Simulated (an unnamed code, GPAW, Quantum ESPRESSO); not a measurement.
# Bands by layer and vacuum level of the (100) face of CsCl-type TiAl (6-atom slab), part 2 of 7

Wanted: the bands by layer, the work function or ionisation potential, and valence spectra of the (100) face of CsCl-type TiAl (6-atom slab).

unnamed code, Quantum ESPRESSO 7.5 and GPAW 26.7.0; DFT, LDA, plane-wave PAW, default files, scalar-relativistic (the session's first sound run).

So far. Step 2 (The crystal that the slab is cut from): At this lattice the functional leaves a pressure of -5.8 GPa, which narrows the bands against the functional's own equilibrium. At the Fermi level the DOS is 2.80 states/eV a cell, and on the broadened curves Ti 3d holds 84 % of the total there.

## (3) Relaxing the atoms

System of this step: TiAl. The cell holds 6 atoms: 3 Ti and 3 Al. Cell: a = 3.179 Å, b = 3.179 Å, c = 21.948 Å, α = 90.0°, β = 90.0°, γ = 90.0°. It derives from TiAl. How the cell was made: stoichiometric; faces unlike. Regions: L1, 1 atom (1 Ti); L2, 1 atom (1 Al); L3, 1 atom (1 Ti); mid, 1 atom (1 Al); rest, 2 atoms (1 Ti and 1 Al). Vacuum lies along c.

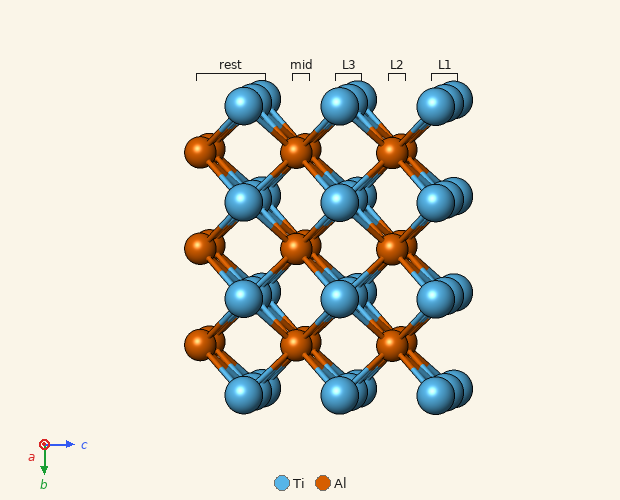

The cell of this step (titanium blue, aluminium orange). 2×3×1 cells are drawn. Some periodic images of atoms are drawn too.

The cut or typed positions aren't at rest, and spectra shift with geometry, so the relaxation comes first. 3 atoms are held to stand for the bulk. A dipole correction cancels the field between unlike faces.

input.yaml

```yaml
crystal:
  lattice:
    - [3.179064, 0.0, 0.0]
    - [0.0, 3.179064, 0.0]
    - [0.0, 0.0, 21.94766]
  atoms:
    - { symbol: Ti, position: [1.0, 1.0, 0.681059393] }
    - { symbol: Al, position: [0.5, 0.5, 0.608635636] }
    - { symbol: Ti, position: [1.0, 1.0, 0.536211879] }
    - { symbol: Al, position: [0.5, 0.5, 0.463788121] }
    - { symbol: Ti, position: [1.0, 1.0, 0.391364364] }
    - { symbol: Al, position: [0.5, 0.5, 0.318940607] }
kpoints:
  mp_grid: { grid: [10, 10, 1] }
scf:
  occupations: { method: fermi_dirac, width: 0.05 }
  n_extra_bands: 8
hamiltonian:
  xc: lda
  pseudopotentials: { kind: paw }
output:
  forces: true
  write_potential: true
  volumetric_format: []
efield:
  axis: 3
  dipole_correction: true
relax:
  f_tol: 0.03
  max_steps: 45
  constraints: [{ sites: [3, 4, 5] }]
```

Launch:

```console
$ dft run input.yaml --threads 8 --pin off --max-ram 14336MiB --backend cpu --events-out ev --progress --plain --runs-dir out
```

Numbers of over 12 decimals in the logs are rounded to 6 here.

Log:

```text
[...]
Crystal: 6 atoms, lattice volume = 221.813 Å³
Basis set: ecut = 420 eV, 4377 PW (Γ)
Bands: 31, of which v1, the nominal top of the filled ones, is band 23 counted from 1 (22 counted from 0)
Symmetry: 8 space group operations
[...]
k-points: 21 of 100
[...]
SCF iter   1: F=—  HF=-8888.553349 eV  |F-HF|=—  |Δ(HF+E_count)|=         —  Δρ=6.32e-3  dr2=2.67e-1  ethr=1.77e-3  p=0.002 e·Å  D=1.99e-3 V/Å  ΔV_dip=-0.04 eV  dr2_dipole=1.10e-2  V_vac-E_F(+/−)=3.84/3.87 eV  ⟨swp⟩=8.3  Hψ=3207  notcnv=0
efield: sawtooth ramp at fractional position 0.9500 (placed from the atoms, in the widest stretch of the axis that holds none; the zero of the levels goes with the place), width 0.1000; the density the first Hamiltonian is built on has a dipole p = 0.002 e·Å; the dipole correction subtracts the counter field D = 1.99e-3 V/Å, which shifts the + side's vacuum level by -0.04 eV against the − side's; the planar-averaged density in the ramp window peaks in size at 1.9e-4 e/Å³
[...]
SCF iter   2: F=—  HF=-8888.528357 eV  |F-HF|=—  |Δ(HF+E_count)|=   2.50e-2  Δρ=2.97e-3  dr2=9.27e-2  ethr=5.93e-4  p=-0.044 e·Å  D=-3.60e-2 V/Å  ΔV_dip=0.79 eV  dr2_dipole=6.19e-2  V_vac-E_F(+/−)=4.07/3.28 eV  ⟨swp⟩=2.9  Hψ=1000  notcnv=0
[...]
SCF iter   7: F=-8888.522898 eV  HF=-8888.522906 eV  |F-HF|=8.09e-6  |Δ(HF+E_count)|=   2.23e-6  Δρ=3.18e-5  dr2=1.05e-5  ethr=5.00e-8  p=-0.045 e·Å  D=-3.70e-2 V/Å  ΔV_dip=0.81 eV  dr2_dipole=5.93e-7  V_vac-E_F(+/−)=4.23/3.41 eV  ⟨swp⟩=12.8  Hψ=5822  notcnv=0
WARN: efield: at this solve's end the planar-averaged density reaches 2.67e-5 e/Å³ inside the ramp window [0.9044, 0.0956] (bound 1e-5 e/Å³); the window's nearer edge stands 4.90 Å from this solve's nearest atom along the axis. Its work functions, free energy, forces, stress, dipole, levels and responses can be off, and this figure does not tell by how much. A short vacuum, a low `basis.ecutwfc` or `basis.ecutrho_ratio` and negative occupations (`scf.occupations.method`) can put density there. See the manual's quickstart, § The vacuum guard
SCF 1 converged in 7 iterations: F = -8888.522898 eV  dr2 = 1.05e-5
[...]
relax step   1: F+E_penalty+E_count = -8888.52289822 eV  Δ(F+E_penalty+E_count) = +0.000e0 eV  max|allowed force component| = 6.400e-1 eV/Å  Δτ_max = 0.0000 Å  (7 SCF iters, dr2 threshold 2.25e-5 eV, accepted)
[...]
SCF iter   1: F=—  HF=-8888.670007 eV  |F-HF|=—  |Δ(HF+E_count)|=         —  Δρ=1.03e-2  dr2=1.45e0  ethr=3.10e-3  p=-0.045 e·Å  D=-3.70e-2 V/Å  ΔV_dip=0.81 eV  dr2_dipole=1.98e-1  V_vac-E_F(+/−)=4.26/3.44 eV  ⟨swp⟩=5.3  Hψ=1992  notcnv=0
efield: sawtooth ramp at fractional position 0.9500 (handed on by an earlier solve), width 0.1000; the density the first Hamiltonian is built on has a dipole p = -0.045 e·Å; the dipole correction subtracts the counter field D = -3.70e-2 V/Å, which shifts the + side's vacuum level by +0.81 eV against the − side's; the planar-averaged density in the ramp window peaks in size at 1.9e-5 e/Å³
[...]
SCF iter   2: F=—  HF=-8888.602567 eV  |F-HF|=—  |Δ(HF+E_count)|=   6.74e-2  Δρ=4.75e-3  dr2=1.48e-1  ethr=3.10e-3  p=-0.031 e·Å  D=-2.50e-2 V/Å  ΔV_dip=0.55 eV  dr2_dipole=4.45e-2  V_vac-E_F(+/−)=3.97/3.42 eV  ⟨swp⟩=2.0  Hψ=969  notcnv=1  defer=1
[...]
SCF iter   6: F=-8888.590255 eV  HF=-8888.590254 eV  |F-HF|=2.25e-7  |Δ(HF+E_count)|=   3.02e-5  Δρ=5.22e-5  dr2=1.14e-5  ethr=5.69e-8  p=-0.041 e·Å  D=-3.37e-2 V/Å  ΔV_dip=0.74 eV  dr2_dipole=1.02e-7  V_vac-E_F(+/−)=4.15/3.41 eV  ⟨swp⟩=11.7  Hψ=5421  notcnv=0
[...]
SCF 2 converged in 6 iterations: F = -8888.590255 eV  dr2 = 1.14e-5
relax step   2: F+E_penalty+E_count = -8888.59025460 eV  Δ(F+E_penalty+E_count) = -6.736e-2 eV  max|allowed force component| = 2.238e-1 eV/Å  Δτ_max = 0.1997 Å  (6 SCF iters, dr2 threshold 2.56e-5 eV, accepted)
SCF iter   1: F=—  HF=-8888.755980 eV  |F-HF|=—  |Δ(HF+E_count)|=         —  Δρ=2.17e-2  dr2=9.92e0  ethr=3.10e-3  p=-0.041 e·Å  D=-3.37e-2 V/Å  ΔV_dip=0.74 eV  dr2_dipole=2.85e0  V_vac-E_F(+/−)=4.16/3.42 eV  ⟨swp⟩=4.9  Hψ=1944  notcnv=0
[...]
SCF iter   8: F=-8888.603170 eV  HF=-8888.603170 eV  |F-HF|=5.49e-8  |Δ(HF+E_count)|=   1.28e-7  Δρ=8.35e-6  dr2=2.67e-7  ethr=6.96e-9  p=-0.041 e·Å  D=-3.33e-2 V/Å  ΔV_dip=0.73 eV  dr2_dipole=4.12e-9  V_vac-E_F(+/−)=4.15/3.42 eV  ⟨swp⟩=10.2  Hψ=5002  notcnv=0
[...]
SCF 3 converged in 8 iterations: F = -8888.603170 eV  dr2 = 2.67e-7
relax step   3: F+E_penalty+E_count = -8888.60316960 eV  Δ(F+E_penalty+E_count) = -1.291e-2 eV  max|allowed force component| = 5.679e-2 eV/Å  Δτ_max = 0.1268 Å  (8 SCF iters, dr2 threshold 3.13e-6 eV, accepted)
iter 1 solved again at ethr=1.31e-4 eV; its pass at ethr=3.10e-3 eV (dr2=5.89e-2 eV) is discarded
[...]
SCF iter   8: F=-8888.603597 eV  HF=-8888.603597 eV  |F-HF|=3.01e-8  |Δ(HF+E_count)|=  5.93e-10  Δρ=1.55e-6  dr2=2.84e-8  ethr=2.22e-10  p=-0.041 e·Å  D=-3.37e-2 V/Å  ΔV_dip=0.74 eV  dr2_dipole=5.76e-9  V_vac-E_F(+/−)=4.16/3.42 eV  ⟨swp⟩=10.0  Hψ=4038  notcnv=0
[...]
SCF 4 converged in 8 iterations: F = -8888.603597 eV  dr2 = 2.84e-8
relax step   4: F+E_penalty+E_count = -8888.60359727 eV  Δ(F+E_penalty+E_count) = -4.277e-4 eV  max|allowed force component| = 2.752e-3 eV/Å  Δτ_max = 0.0198 Å  (8 SCF iters, accepted)
NSCF: frozen V_eff on 21 k-points
the band table was solved once a step of the walk had ended and its energy, with any forces and stress, was formed, with the checks that follow a solve (3608 applications of the Hamiltonian). They found nothing against the state; the energy, forces and stress were not computed again (output.eigenvalues in the input reference)
WARN: The output density's exchange-correlation potential varies sharply where the density is thin. Do not read a vacuum level from v_tot or v_xc, or from such a field of the output density. On a cell that repeats whose density bears no net charge and no dipole along the vacuum's axis use v_es (v_loc + v_h of the components); under efield.dipole_correction with no amplitude use v_es + v_field, which holds any externa [...]
SCF converged after 8 iterations
Free energy (F): -8888.603597 eV
[...]
Internal energy: -8888.541300 eV  (E = F + TS)
E sigma→0 (E₀):  -8888.572448 eV
Entropy (-TS):   -0.062298 eV (-10.383 meV/atom)
Fermi energy:    2.795380 eV
Dipole field:    D = -0.033805 V/Å  (p = -0.041439 e·Å, saw-weighted, corrected)
Work function:   Φ+ = 4.1591 eV   Φ− = 3.4173 eV
Levels:          The Fermi level and band energies are counted from a zero that moves with the ramp; work functions are not
Vacuum region:   at the solve's end the planar-averaged density reaches 1.16e-5 e/Å³ inside the ramp window [0.9044, 0.0956] (bound 1e-5 e/Å³)
[...]
--- Forces (eV/Å), atoms counted from 1 ---
  atom   1  Ti    -0.00000000     0.00000000    -0.00275195
  atom   2  Al     0.00000000    -0.00000000     0.00241235
  atom   3  Ti     0.00000000    -0.00000000     0.00220029
  atom   4  Al    -0.00000000     0.00000000    -0.18542103
  atom   5  Ti    -0.00000000     0.00000000    -0.62673630
  atom   6  Al     0.00000000     0.00000000     0.81025322
  max |Σ_I F_I| component: 4.34e-5 eV/Å
--- Band table (eV; the first three rows and the last of 21) ---
  k-point 0: bands = [... 19 lower, 1.8453, 2.2683, 2.8581, 3.0159, 3.0159, 3.4339, 3.6077, 3.6077, ... 4 higher]
  k-point 1: bands = [... 19 lower, 1.8044, 2.2926, 2.7064, 2.9567, 3.0563, 3.4124, 3.6251, 3.7289, ... 4 higher]
  k-point 2: bands = [... 19 lower, 1.7102, 2.1866, 2.6362, 2.7521, 3.1646, 3.5104, 3.6112, 3.8101, ... 4 higher]
  k-point 20: bands = [... 19 lower, 1.2610, 1.2610, 1.7471, 3.0171, 3.1657, 3.7698, 3.7698, 4.5654, ... 4 higher]
--- Relaxed structure (4 steps of the walk, 4 accepted, 0 SCFs on fresh bases) ---
  F+E_penalty+E_count = -8888.60359727 eV   max|allowed force component| = 2.752e-3 eV/Å
  atoms:
    - { symbol: Ti, position: [1.0, 1.0, 0.667086] }
    - { symbol: Al, position: [0.5, 0.5, 0.601665] }
    - { symbol: Ti, position: [1.0, 1.0, 0.532984] }
    - { symbol: Al, position: [0.5, 0.5, 0.463788] }
    - { symbol: Ti, position: [1.0, 1.0, 0.391364] }
    - { symbol: Al, position: [0.5, 0.5, 0.318940607] }
```

Run time: 6 s. Hardware: 8 threads of AMD EPYC 7B13 (Zen 3), shared host; peak memory 0.73 GiB.

The steps of the relaxation:

```tsv
step	energy less that of the first step (eV)	largest force component (eV/Å)
1	0.0000	0.6400
2	-0.0674	0.2238
3	-0.0803	0.0568
4	-0.0807	0.0028
```

The run keeps the 8 symmetry operations that it works with, so distortions that break them were not tested.

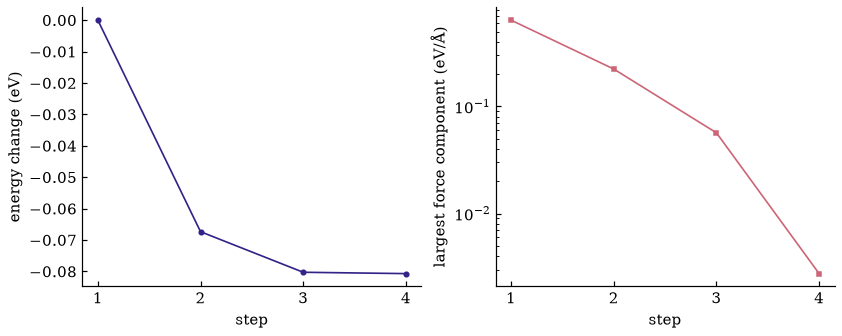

Energy and largest force along the relaxation.

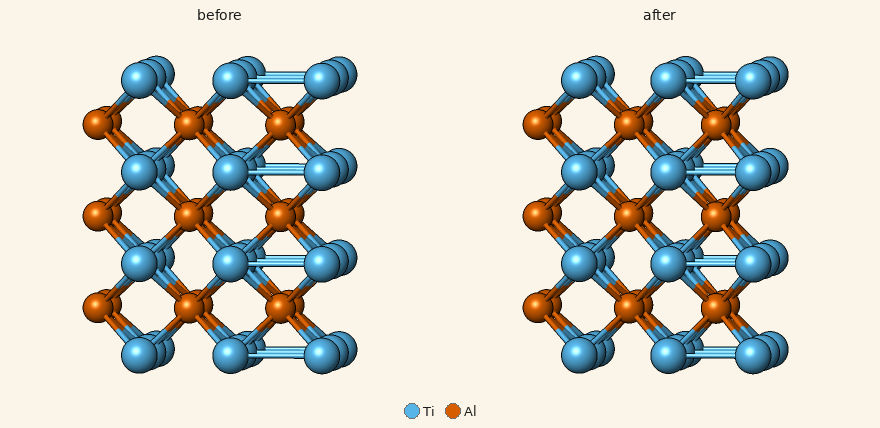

Before and after, at one scale.

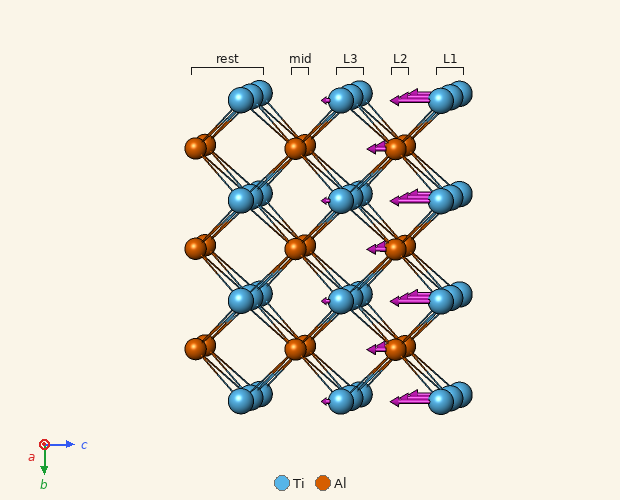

Displacements in the relaxation, exaggerated; the longest in the cell stands for 0.31 Å. 2×3×1 cells are drawn. Some periodic images of atoms are drawn too.

The atoms that moved most (Å):

```tsv
atom	dx	dy	dz	length
Ti1	0.000	0.000	-0.307	0.307
Al2	0.000	0.000	-0.153	0.153
Ti3	0.000	0.000	-0.071	0.071
```

The relaxed structure:

```xyz
6
Lattice="3.1791 0.0000 0.0000 0.0000 3.1791 0.0000 0.0000 0.0000 21.9477" Properties=species:S:1:pos:R:3
Ti    3.1791    3.1791   14.6410
Al    1.5895    1.5895   13.2051
Ti    3.1791    3.1791   11.6977
Al    1.5895    1.5895   10.1791
Ti    3.1791    3.1791    8.5895
Al    1.5895    1.5895    7.0000
```

This step gave:

| Property | Result |
| --- | --- |
| free energy | -8888.6036 eV |
| energy at zero smearing | -8888.5724 eV |
| smearing term TS | 0.06230 eV |
| Fermi energy | 2.795 eV |
| symmetry operations | 8 |
| work function, upper face | 4.158 eV |
| work function, lower face | 3.418 eV |

The relaxation ends 13 meV an atom lower, with a largest force component of 0.0028 eV/Å on the free atoms.

[end of part 2 of 7]

[Logs are printed without paths, hosts, clocks, repeated set-up lines and the standing remarks that a program may print on its own settings, such as how far it seeks lower states.]

[Hosts, paths, dates, database ids (printed as entryN), source tags and the programs' standing remarks are cut or masked in the printed files.]

[Maps of the electrostatic potential energy from the unnamed code leave out the sawtooth potential of an applied field or a dipole correction, so their vacuum need not be flat; work functions include it.]
